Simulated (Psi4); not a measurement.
**CCSD/aug-cc-pVTZ run of CO (carbon monoxide)**

What is the vertical ionisation energy of CO (carbon monoxide) at CCSD/aug-cc-pVTZ? 

The results are computed with Psi4 1.11.

2 further runs of the same task are left out: 2 set aside as unsound or not needed.

**Measured values to compare with.**

NIST CCCBDB quotes, for the gas: vertical ionisation energy 14.01 eV.

The runs below are set against these values where they give the same quantity.

## 1. The system as given

The species is CO (2 atoms), meant as a singlet with charge 0. As SMILES, `[C-]#[O+]`. Geometry: relaxed at PBE0-D4/def2-TZVP.

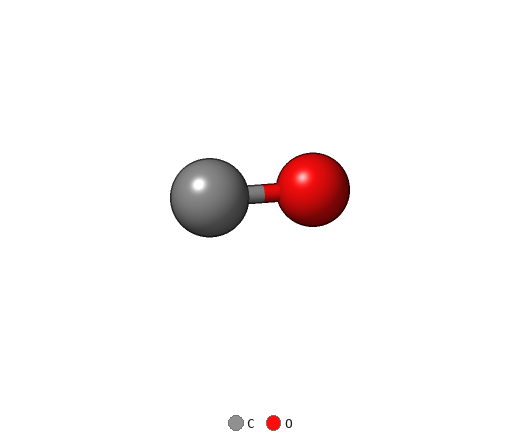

Viewed from a chosen angle; carbon grey, oxygen red.

## 2. The energy at CCSD/aug-cc-pVTZ

Contents of co.xyz:

```xyz
2
CO
C      0.479900    -0.155100     0.247200
O     -0.479900     0.155100    -0.247200
```

Contents of co.py:

```python
import psi4

psi4.set_memory(1600000000)
psi4.set_num_threads(1)
psi4.core.set_output_file('output.dat', False)

with open('co.xyz') as f:
    atoms = ''.join(f.readlines()[2:])
molecule = psi4.geometry('0 1\n' + atoms + 'symmetry c1')

psi4.set_options({
    'basis': 'aug-cc-pVTZ',
    'puream': True,
    'e_convergence': 1e-09,
    'd_convergence': 1e-08,
    'scf_type': 'pk',
    'num_frozen_docc': 2,
})

result = psi4.energy('ccsd')
print(f'total energy {result:.8f} hartree = {result * 27.211386:.5f} eV')
```

On the command line:

```console
$ python co.py
```

output.dat:

```text
[...]
  Running in c1 symmetry.
[...]
  Nuclear repulsion =   22.611783293223233
[...]
  Multiplicity = 1
[...]
  Nalpha       = 7
  Nbeta        = 7
[...]
    Number of basis functions: 92
[...]
   @RHF iter   1:  -112.75576167086396   -8.72360e-01   3.06032e-03 ADIIS/DIIS
[...]
   @RHF iter   9:  -112.78198077847252   -1.19371e-12   2.38427e-09 DIIS
[...]
    Orbital Energies [Eh]
    ---------------------
    Doubly Occupied:
       1A    -20.668031     2A    -11.359724     3A     -1.526501
       4A     -0.805349     5A     -0.642695     6A     -0.642695
       7A     -0.554358
[...]
  @RHF Final Energy:  -112.78198077847252
   => Energetics <=
    Nuclear Repulsion Energy =             22.6117832932232332
    One-Electron Energy =                -198.3888218469407150
    Two-Electron Energy =                  62.9950577752449732
    Total Energy =                       -112.7819807784725157
[...]
 Multipole Moments:
 ------------------------------------------------------------------------------------
     Multipole            Electronic (a.u.)      Nuclear  (a.u.)        Total (a.u.)
 ------------------------------------------------------------------------------------
 L = 1.  Multiply by 2.5417464519 to convert [e a0] to [Debye]
 Dipole X            :         -0.0000000            0.0000000           -0.0000000
 Dipole Y            :          0.0000000            0.0000000            0.0000000
 Dipole Z            :          0.0978407           -0.0023137            0.0955271
 Magnitude           :                                                    0.0955271
[...]
      * MP2 total energy                      = -113.141888260024956
[...]
      * CCSD total energy                     = -113.144452183103638
```

On the terminal:

```text
total energy -113.14445218 hartree = -3078.81736 eV
```

It took 19 s on 1 thread of Intel Xeon 6975P-C (Granite Rapids), shared host; peak memory 1 GiB.

## 3. The doublet cation at the same level

Contents of input.dat:

```
memory 1600 mb

molecule {
  1 2
  C      0.90687957    -0.29309652     0.46714030
  O     -0.90687957     0.29309652    -0.46714030
  units au
  symmetry c1
  no_reorient
  no_com
}

set {
  reference       uhf
  puream          true
  e_convergence   1e-09
  d_convergence   1e-08
  scf_type        pk
  num_frozen_docc 2
  maxiter         100
}

e_tot = energy('ccsd/aug-cc-pVTZ')
print_variables()
```

On the command line:

```console
$ psi4 -i input.dat -o output.dat -n 1
```

output.dat:

```text
[...]
  Running in c1 symmetry.
[...]
  Nuclear repulsion =   22.611783245024757
[...]
  Multiplicity = 2
[...]
  Nalpha       = 7
  Nbeta        = 6
[...]
    Number of basis functions: 92
[...]
   @UHF iter   1:  -112.17963049038900   -2.96229e-01   4.92812e-03 ADIIS/DIIS
[...]
   @UHF iter  15:  -112.30185356176945   -9.56391e-12   8.23521e-10 DIIS
[...]
   @S^2 Observed:                9.911269902E-01
[...]
    Orbital Energies [Eh]
    ---------------------
    Alpha Occupied:
       1A    -21.074678     2A    -11.862038     3A     -1.894210
       4A     -1.206866     5A     -1.078372     6A     -0.991857
       7A     -0.991857
    Alpha Virtual:
       8A     -0.244889     9A     -0.244889    10A     -0.119201
      11A     -0.088728    12A     -0.081858    13A     -0.081858
      14A     -0.000830    15A      0.025302    16A      0.025302
      17A      0.054265    18A      0.054265    19A      0.063089
      20A      0.144458    21A      0.163704    22A      0.163704
      23A      0.236576    24A      0.236576    25A      0.243296
[...]
  @UHF Final Energy:  -112.30185356176945
   => Energetics <=
    Nuclear Repulsion Energy =             22.6117832450247569
    One-Electron Energy =                -192.6082821763832271
    Two-Electron Energy =                  57.6946453695890185
    Total Energy =                       -112.3018535617694624
  UHF NO Occupations:
  HONO-2 :    5  A 1.9382658
  HONO-1 :    6  A 1.9382658
[...]
 Multipole Moments:
 ------------------------------------------------------------------------------------
     Multipole            Electronic (a.u.)      Nuclear  (a.u.)        Total (a.u.)
 ------------------------------------------------------------------------------------
 L = 1.  Multiply by 2.5417464519 to convert [e a0] to [Debye]
 Dipole X            :          2.7105983           -1.8137591            0.8968391
 Dipole Y            :         -0.8760446            0.5861930           -0.2898515
 Dipole Z            :          1.3962490           -0.9342806            0.4619684
 Magnitude           :                                                    1.0496424
[...]
      * MP2 total energy                      = -112.615912762830391
[...]
      * CCSD total energy                     = -112.631921070313723
[...]
```

Run time: 56 s. Hardware: 1 thread of Intel Xeon 6975P-C (Granite Rapids), shared host; peak memory 1.1 GiB.

## 4. Outcome

Level: CCSD/aug-cc-pVTZ, 2 core orbitals frozen.

| quantity | value |
| --- | --- |
| singlet CO: total energy | -113.14445 Eh |
| singlet CO: HOMO energy (Hartree–Fock orbitals) | -15.08 eV |
| singlet CO: LUMO energy (Hartree–Fock orbitals) | 1.88 eV |
| singlet CO: HOMO–LUMO gap (Hartree–Fock orbitals) | 16.97 eV |
| singlet CO: correlation energy (2 core orbitals frozen) | -362.5 mEh |
| singlet CO: T1 diagnostic | 0.018 |
| doublet cation: total energy | -112.63192 Eh |
| doublet cation: HOMO energy (Hartree–Fock orbitals) (highest over α and β) | -26.99 eV |
| doublet cation: LUMO energy (Hartree–Fock orbitals) (lowest over α and β) | -11.03 eV |
| doublet cation: correlation energy (2 core orbitals frozen) | -330.1 mEh |
| doublet cation: ⟨S²⟩ of the reference determinant | 0.991 |
| doublet cation: T1 diagnostic | 0.079 |
| vertical ionisation energy (to the doublet cation) | 13.947 eV |

**Reading.** Removing an electron at fixed nuclei costs 13.95 eV (322 kcal/mol). The measured vertical value is 14.01 eV (NIST CCCBDB): this level is 0.06 eV (0.5 %) too low. ⟨S²⟩ (doublet cation) is 0.99 where a pure doublet has 0.75: the reference is spin-contaminated. The T1 diagnostic (doublet cation) of 0.079 is above the customary mark for such species, so a single reference may not serve.
